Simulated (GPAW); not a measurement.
# AlP: how losses change with momentum transfer

AlP in the cubic space group F4̄3m; a = 5.451 Å. GPAW computed the loss function with PBE in the random-phase approximation, with local fields, on 16 × 16 × 16 k-points and with Lorentzian lines of 0.30 eV full width. Each curve belongs to one momentum that the fast electron hands over, and is widened by a Gaussian of 0.8 eV, much as a spectrometer would do.

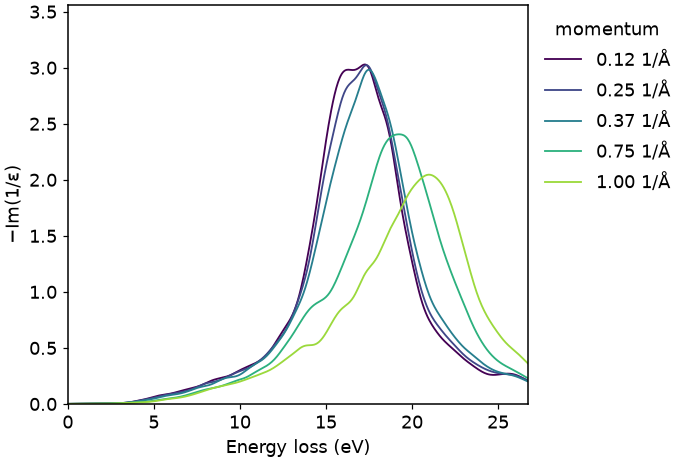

```
momentum (1/Å)  highest point (eV)  its height
          0.12                17.2        3.03
          0.25                17.4        3.02
          0.37                17.5        2.98
          0.75                19.2        2.41
          1.00                21.0        2.04
```

The highest point moves up with momentum, from 17.2 to 21.0 eV. Such a step can come from weight that passes from one maximum to another, rather than from one excitation that shifts. The momentum points along a body diagonal of the cube.

Wall times in the study that this comes from, which may hold more runs than are used here (GPAW, PBE, AlP, 2 atoms, cutoff 450 eV), all on 1 thread of Arm Neoverse V2, shared host:

| run | k-mesh | local-field cutoff | wall time |
| --- | --- | --- | --- |
| SCF | 7×7×7 | – | 2.8 s |
| states at fixed density | 16×16×16 | – | 48 s |
| loss spectrum | 16×16×16 | 50 eV | 49 s |

Each time is that of one step. Some steps read the files of earlier runs, which need not all be listed here.
